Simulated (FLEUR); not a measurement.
# GdAg: parallel and opposed starts, part 3 of 3

Aim: find out whether GdAg carries moments, and which collinear order costs least.

FLEUR MaX-R8.1; PBE with U = 6.7 eV, J = 0.7 eV on Gd f; all-electron FLAPW, Dirac cores, scalar-relativistic bands.

So far, largest spin moment in the muffin-tin sphere (μB): step 2 (start 1: ferro +) 7.12; step 3 (start 2: antiferro q=(0,1/2,1/2) +-) 7.23; step 4 (run 3 (antiferro q=(0,0,1/2) +-)) 7.19.

**6. Spin–orbit coupling, moments along [001]**

Level of this step: PBE with U = 6.7 eV, J = 0.7 eV on Gd f; all-electron FLAPW, Dirac cores, scalar-relativistic bands with spin-orbit coupling (FLEUR).

Spin–orbit coupling ties the spins to the lattice and lets orbital moments form.

A new self-consistent run of the start antiferro q=(0,1/2,1/2) +-, with the moments along z. Here n_mmp_mat seeds f states of whole m by Hund's three rules. The k list default-1 (kpts.xml, not shown) is a Γ-centred 6×3×6 mesh.

inp.xml reads:

```
<?xml version="1.0" encoding="UTF-8" standalone="no"?>
<fleurInput fleurInputVersion="0.39">
   <comment>
      GdAg
   </comment>
   <calculationSetup>
      <cutoffs Kmax="3.6" Gmax="10.8" GmaxXC="10.8" numbands="150"/>
      <scfLoop itmax="130" minDistance="0.0001" maxIterBroyd="15" imix="Anderson" alpha="0.05" precondParam="0.0" spinf="2.0" sdNocoIR="T"/>
      <coreElectrons ctail="T" frcor="F" kcrel="0" coretail_lmax="0"/>
      <xcFunctional name="pbe" relativisticCorrections="F"/>
      <magnetism jspins="2"/>
      <soc l_soc="T" theta="0.0" phi="0.0" spav="F"/>
      <expertModes spex="0" secvar="F"/>
      <geometryOptimization l_f="F" forcealpha="1.0" forcemix="BFGS" epsdisp="0.00001" epsforce="0.00001"/>
      <ldaU l_linMix="F" mixParam="0.05" spinf="1.0"/>
   </calculationSetup>
   <cell>
      <bzIntegration valenceElectrons="70.0" mode="hist" fermiSmearingEnergy="0.00110248">
         <kPointListSelection listName="default-1"/>
         <xi:include xmlns:xi="http://www.w3.org/2001/XInclude" href="kpts.xml"> </xi:include>
      </bzIntegration>
      <xi:include xmlns:xi="http://www.w3.org/2001/XInclude" href="sym.xml"> </xi:include>
      <bulkLattice scale="1.0">
         <bravaisMatrix>
            <row-1>    6.9031695331637994     0.0000000000000000     0.0000000000000000</row-1>
            <row-2>    0.0000000000000000    13.8063390663275989     0.0000000000000000</row-2>
            <row-3>    0.0000000000000000     6.9031695331637994     6.9031695331637994</row-3>
         </bravaisMatrix>
      </bulkLattice>
   </cell>
   <atomSpecies>
      <species name="Gadolinium7.001" element="Gd" atomicNumber="64">
         <mtSphere radius="2.8" gridPoints="925" logIncrement="0.014"/>
         <atomicCutoffs lmax="10" lnonsphr="8"/>
         <electronConfig flipSpins="F">
            <coreConfig>(1s1/2) (2s1/2) (2p1/2) (2p3/2) (3s1/2) (3p1/2) (3p3/2) (4s1/2) (3d3/2) (3d5/2) (4p1/2) (4p3/2) (4d3/2) (4d5/2)</coreConfig>
            <valenceConfig>(5s1/2) (5p1/2) (5p3/2) (6s1/2) (4f5/2) (4f7/2) (5d3/2) (5d5/2)</valenceConfig>
            <stateOccupation state="(4f5/2)" spinUp="2.5005" spinDown="0.4995"/>
            <stateOccupation state="(4f7/2)" spinUp="4.0" spinDown="0.0"/>
            <stateOccupation state="(5d3/2)" spinUp="0.4" spinDown="0.0"/>
            <stateOccupation state="(5d5/2)" spinUp="0.6" spinDown="0.0"/>
         </electronConfig>
         <energyParameters s="6" p="6" d="5" f="4"/>
         <ldaU l="3" U="6.7" J="0.7" l_amf="F"/>
         <lo type="SCLO" l="0" n="5" eDeriv="0"/>
         <lo type="SCLO" l="1" n="5" eDeriv="0"/>
      </species>
      <species name="Gadolinium-7.001" element="Gd" atomicNumber="64">
         <mtSphere radius="2.8" gridPoints="925" logIncrement="0.014"/>
         <atomicCutoffs lmax="10" lnonsphr="8"/>
         <electronConfig flipSpins="F">
            <coreConfig>(1s1/2) (2s1/2) (2p1/2) (2p3/2) (3s1/2) (3p1/2) (3p3/2) (4s1/2) (3d3/2) (3d5/2) (4p1/2) (4p3/2) (4d3/2) (4d5/2)</coreConfig>
            <valenceConfig>(5s1/2) (5p1/2) (5p3/2) (6s1/2) (4f5/2) (4f7/2) (5d3/2) (5d5/2)</valenceConfig>
            <stateOccupation state="(4f5/2)" spinUp="0.4995" spinDown="2.5005"/>
            <stateOccupation state="(4f7/2)" spinUp="0.0" spinDown="4.0"/>
            <stateOccupation state="(5d3/2)" spinUp="0.0" spinDown="0.4"/>
            <stateOccupation state="(5d5/2)" spinUp="0.0" spinDown="0.6"/>
         </electronConfig>
         <energyParameters s="6" p="6" d="5" f="4"/>
         <ldaU l="3" U="6.7" J="0.7" l_amf="F"/>
         <lo type="SCLO" l="0" n="5" eDeriv="0"/>
         <lo type="SCLO" l="1" n="5" eDeriv="0"/>
      </species>
      <species name="Silver (Ag)" element="Ag" atomicNumber="47">
         <mtSphere radius="2.8" gridPoints="925" logIncrement="0.014"/>
         <atomicCutoffs lmax="10" lnonsphr="8"/>
         <electronConfig flipSpins="F">
            <coreConfig>(1s1/2) (2s1/2) (2p1/2) (2p3/2) (3s1/2) (3p1/2) (3p3/2) (4s1/2) (3d3/2) (3d5/2)</coreConfig>
            <valenceConfig>(4p1/2) (4p3/2) (5s1/2) (4d3/2) (4d5/2)</valenceConfig>
            <stateOccupation state="(5s1/2)" spinUp="0.500000" spinDown="0.500000"/>
         </electronConfig>
         <energyParameters s="5" p="5" d="4" f="4"/>
         <lo type="SCLO" l="1" n="4" eDeriv="0"/>
      </species>
   </atomSpecies>
   <atomGroups>
      <atomGroup species="Gadolinium7.001">
         <relPos label="                   1">1.000/2.000 .0000000000 1.000/2.000</relPos>
         <force calculate="T" relaxXYZ="TTT"/>
      </atomGroup>
      <atomGroup species="Gadolinium-7.001">
         <relPos label="                   2">1.000/2.000 1.000/2.000 1.000/2.000</relPos>
         <force calculate="T" relaxXYZ="TTT"/>
      </atomGroup>
      <atomGroup species="Silver (Ag)">
         <relPos label="                   3">.0000000000 .0000000000 .0000000000</relPos>
         <relPos label="                   4">.0000000000 1.000/2.000 .0000000000</relPos>
         <force calculate="T" relaxXYZ="TTT"/>
      </atomGroup>
   </atomGroups>
   <output dos="F" band="F" slice="F">
      <bandDOS minEnergy="-.5*Htr" maxEnergy="0.5*Htr" sigma="0.015" storeEVData="T"/>
      <plotting iplot="0" polar="F">
         <plot TwoD="T" vec1="  1.0  0.0  0.0" vec2="  0.0  1.0  0.0" vec3="  0.0  0.0  1.0" zero="  0.0  0.0  0.0" file="plot"/>
      </plotting>
      <moessbauerParams electricFieldGradient="F" isomerShift="F" coreHyperfine="F" valenceHyperfine="F"/>
   </output>
</fleurInput>
```

crystal.txt reads:

```
GdAg
&input film=F cartesian=F /
3.65300000000  0.00000000000  0.00000000000
0.00000000000  7.30600000000  0.00000000000
0.00000000000  3.65300000000  3.65300000000
1.8897261246
1.0 1.0 1.0

4
64 0.50000000000  0.00000000000  0.50000000000 : 7.001
64 0.50000000000  0.50000000000  0.50000000000 : -7.001
47 0.00000000000  0.00000000000  0.00000000000
47 0.00000000000  0.50000000000  0.00000000000

&soc 0.0000000 0.0000000 /
&kpt div1=6 div2=3 div3=6 gamma=T /
```

Run with:

```bash
OMP_NUM_THREADS=1 inpgen -f crystal.txt > inpgen.log  # inp.xml is then edited as shown
OMP_NUM_THREADS=1 mpirun -n 4 fleur_MPI > fleur.log
```

What it wrote:

```text
[banner, memory and clock lines left out]
Welcome to FLEUR        (www.flapw.de)
      MaX-Release 8.1          (www.max-centre.eu)

 ========== k-point set info ==========
 Selected k-point list: default-1
 k-point list type: mesh
 6 x 3 x 6
 Number of k points: 40

 [... set-up left out ...]
 Iteration:     1   Distance:      22.56460191 me/bohr^3
 Iteration:     2   Distance:      21.52047675 me/bohr^3
 Iteration:     3   Distance:      14.24573686 me/bohr^3
 Iteration:     4   Distance:       9.15786837 me/bohr^3
 Iteration:     5   Distance:       1.59849222 me/bohr^3
 Iteration:     6   Distance:       0.63527301 me/bohr^3
 Iteration:     7   Distance:       0.75921505 me/bohr^3
 Iteration:     8   Distance:       0.10209669 me/bohr^3
 Iteration:     9   Distance:       0.10341845 me/bohr^3
 Iteration:    10   Distance:       0.05717262 me/bohr^3
 Iteration:    11   Distance:       0.02435010 me/bohr^3
 Iteration:    12   Distance:       0.00629714 me/bohr^3
 Iteration:    13   Distance:       0.00130544 me/bohr^3
 Iteration:    14   Distance:       0.00119653 me/bohr^3
 Iteration:    15   Distance:       0.00069891 me/bohr^3
 Iteration:    16   Distance:       0.00056589 me/bohr^3
 Iteration:    17   Distance:       0.00020989 me/bohr^3
 Iteration:    18   Distance:       0.00006794 me/bohr^3

 ********************************************************************
 Run finished successfully
 Stop message:
   all done
 ********************************************************************

--- out.xml (last complete iteration) ---
<iteration numberForCurrentRun="   18" overallNumber="   18">
         [... left out ...]
         <bandgap value="0.0000051782" units="eV"/>
         <sumValenceSingleParticleEnergies value="-27.8880644309" units="Htr"/>
         <FermiEnergy value="0.3055366576" units="Htr"/>
         [... left out ...]
         <magneticMomentsInMTSpheres units="muBohr">
            <globalMagMoment atomType="1" vec="0.00000   0.00000   7.22095"/>
            <globalMagMoment atomType="2" vec="0.00000   0.00000  -7.22094"/>
            <globalMagMoment atomType="3" vec="0.00000   0.00000   0.00000"/>
         </magneticMomentsInMTSpheres>
         <orbitalMomentsInMTSpheres units="muBohr">
            <globalMagMoment atomType="1" vec="0.00000   0.00000  -0.01476"/>
            <globalMagMoment atomType="2" vec="0.00000   0.00000   0.01476"/>
            <globalMagMoment atomType="3" vec="0.00000   0.00000   0.00000"/>
         </orbitalMomentsInMTSpheres>
         [... left out ...]
         <totalEnergy value="   -33195.7996696772" units="Htr">
            <sumOfEigenvalues value="   -20254.7811683352">
               <coreElectrons value="-20226.8931039043"/>
               <valenceElectrons value="-27.8880644309"/>
            </sumOfEigenvalues>
         [... left out ...]
            <freeEnergy value="-33195.7999068714"/>
            <extrapolationTo0K value="-33195.7997882743"/>
         </totalEnergy>
         [... left out ...]
         <ldaUDensityMatrixConvergence>
            <distance spin="1" distance="0.000001"/>
            <distance spin="2" distance="0.000001"/>
         </ldaUDensityMatrixConvergence>
         <densityConvergence units="me/bohr^3">
            <chargeDensity spin="1" distance="0.0000418282"/>
            <chargeDensity spin="2" distance="0.0000528427"/>
            <overallChargeDensity distance="0.0000668466"/>
            <spinDensity distance="0.0000679370"/>
         </densityConvergence>
      </iteration>
```

Run time: 4.4 min. Hardware: 4 MPI ranks of Arm Neoverse V1, shared host; peak memory 0.7 GiB.

Spin moment in the muffin-tin sphere by atom:

| atom | spin moment in the muffin-tin sphere (μB) |
| --- | --- |
| Gd1 | 7.22 |
| Gd2 | -7.22 |
| Ag3 | 0.00 |
| Ag4 | 0.00 |

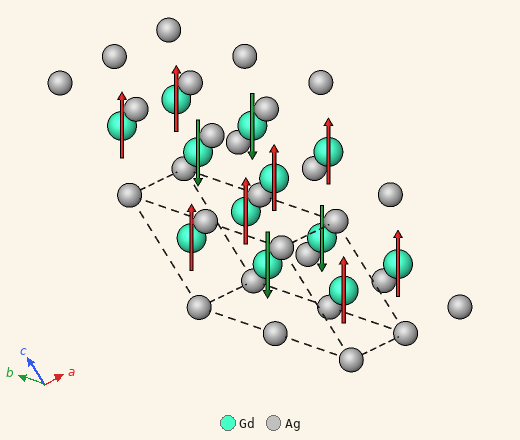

Spin moment in the muffin-tin sphere as arrows, the longest 7.22 μB. Up and down stand for the sign. Arrows give size and sign along the axis of quantisation, drawn up and down the page. The two directions have two colours. 2×1×2 cells are drawn. Some periodic images of atoms are drawn too.

Read from the output:

- free energy: -903303.7330 eV
- program's band gap on this mesh (in a metal only a level spacing): 5.18e-6 eV
- magnetization: 0 μB
- final state: antiferromagnetic
- orbital moment along the spin: -0.01476 μB

Orbital moment in the sphere, along the spin axis by atom:

| atom | orbital moment in the sphere, along the spin axis (μB) |
| --- | --- |
| Gd1 | -0.0148 |
| Gd2 | 0.0148 |
| Ag3 | 0.0000 |
| Ag4 | 0.0000 |

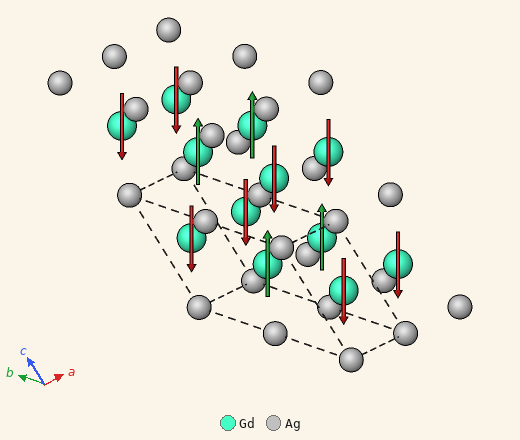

Orbital moment in the sphere, along the spin axis as arrows, the longest 0.0148 μB. Up and down stand for the sign. Arrows give size and sign along the axis of quantisation, drawn up and down the page. The two directions have two colours. 2×1×2 cells are drawn. Some periodic images of atoms are drawn too.

**7. What came out**

```yaml
lowest_state_found: antiferromagnetic (typed antiferro q=(0,1/2,1/2) +-)
largest_site_spin_moment: 7.23 μB
next_finished_state: antiferromagnetic, 12.2 meV a seeded atom higher
orbital_moment_on_the_atom_of_largest_spin_along_its_spin_spin_orbit_run: -0.0148 μB
spin_plus_orbital_moment: Gd 7.21 μB
```

In words: The lowest state found is antiferromagnetic, reached from the start antiferro q=(0,1/2,1/2) +-, with moments up to 7.23 μB. The next finished state costs 12 meV a seeded atom. The shell is near half filling, where Hund's rules give no orbital moment. Only 3 starts were tried; other patterns of signs, canted and longer-period orders were not. The f shell is half filled, so the spin-only picture is fair.

[Logs and program files are shortened in this print: banners, set-up blocks, solver, clock and traceback lines can be left out without a mark of their own.]

[Logs are printed without paths, hosts, clocks, repeated set-up lines and the standing remarks that a program may print on its own settings, such as how far it seeks lower states.]

[Hosts, paths, dates, database ids (printed as entryN), source tags and the programs' standing remarks are cut or masked in the printed files.]

[Where a cell is said to come from a database of computed structures, the database is the Materials Project.]
